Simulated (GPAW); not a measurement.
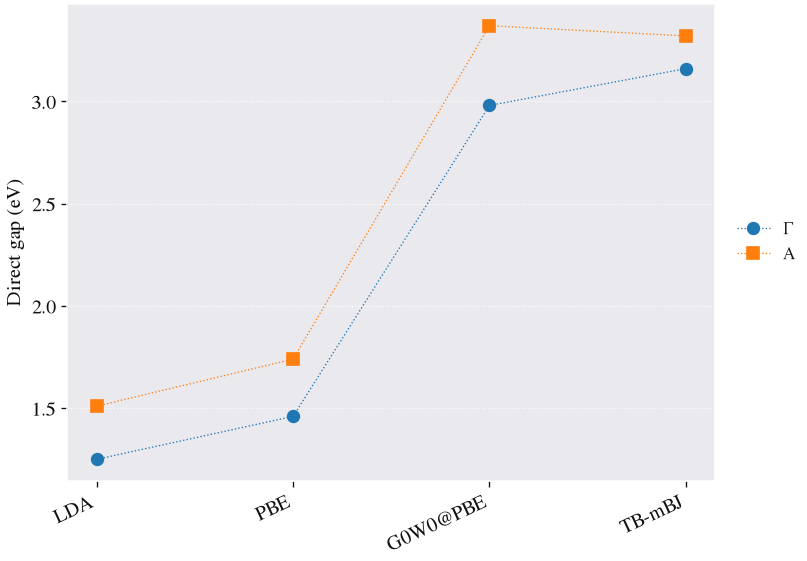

Direct gap at each named k point, by several methods on one cell of CdS, space group P3m1, 2 atoms in the cell; a = 4.261 Å, c = 5.804 Å (hexagonal axes). All runs are without spin-orbit coupling and carry no moments.

Does G0W0@PBE open these direct gaps by one amount over PBE?

Answer. The shifts are +1.52 eV at Γ and +1.63 eV at A: a spread of 0.11 eV on a mean of 1.58 eV, so one shift describes them well.

How do the methods rank at Γ?

Answer. From low to high: LDA 1.25, PBE 1.46, G0W0@PBE 2.98, TB-mBJ 3.16 eV.

| method | program | Γ (eV) | A (eV) |
| --- | --- | --- | --- |
| LDA | GPAW | 1.25 | 1.51 |
| PBE | GPAW | 1.46 | 1.74 |
| G0W0@PBE | GPAW | 2.98 | 3.37 |
| TB-mBJ | GPAW | 3.16 | 3.32 |

Settings. LDA: the program's PAW data sets (release 1.2.1) made for this functional, 6×6×4 k mesh, 450 eV cutoff, Fermi-Dirac smearing of 0.05 eV (GPAW 26.7.0). PBE: GPAW PAW data sets (gpaw-data 1.2.1), 6×6×4 k mesh, 600 eV cutoff, Fermi-Dirac smearing of 0.05 eV (GPAW 26.7.0). G0W0@PBE: PBE, GPAW PAW data sets (gpaw-data 1.2.1), 4×4×4 k mesh, 450 eV cutoff, Fermi-Dirac smearing of 0.001 eV (GPAW), G0W0 with response cutoff 150 eV, frequency model plasmon pole and response bands 380, extrapolated in the response cutoff. TB-mBJ: GPAW PAW data sets for LDA (gpaw-data 1.2.1), 6×6×4 k mesh, 600 eV cutoff, Fermi-Dirac smearing of 0.05 eV (GPAW).

These are four of the 7 methods that were run on this cell. The usual form of CdS is wurtzite or zincblende. LDA, GGA and most meta-GGA functionals understate gaps. G0W0@PBE: the k mesh is coarse, so the values aren't converged. G0W0@PBE: the quasiparticle gap is taken among the few k points that were corrected. G0W0@PBE: the long-wavelength limit can be off by several per cent where d states take part. TB-mBJ: the PAW data sets were made with another functional. TB-mBJ: this is a model potential built to give gaps, with no total energy.

Run times: 4 timed runs behind this (inputs of 2 atoms) needed 42 s to 36 min of wall time each, on one thread of various Arm Neoverse and Intel Xeon processors. For example: LDA single point, 42 s; PBE band structure, 66 s; TB-mBJ single point, 2.6 min. Each time covers all that its run computed. The hosts were shared with other jobs.
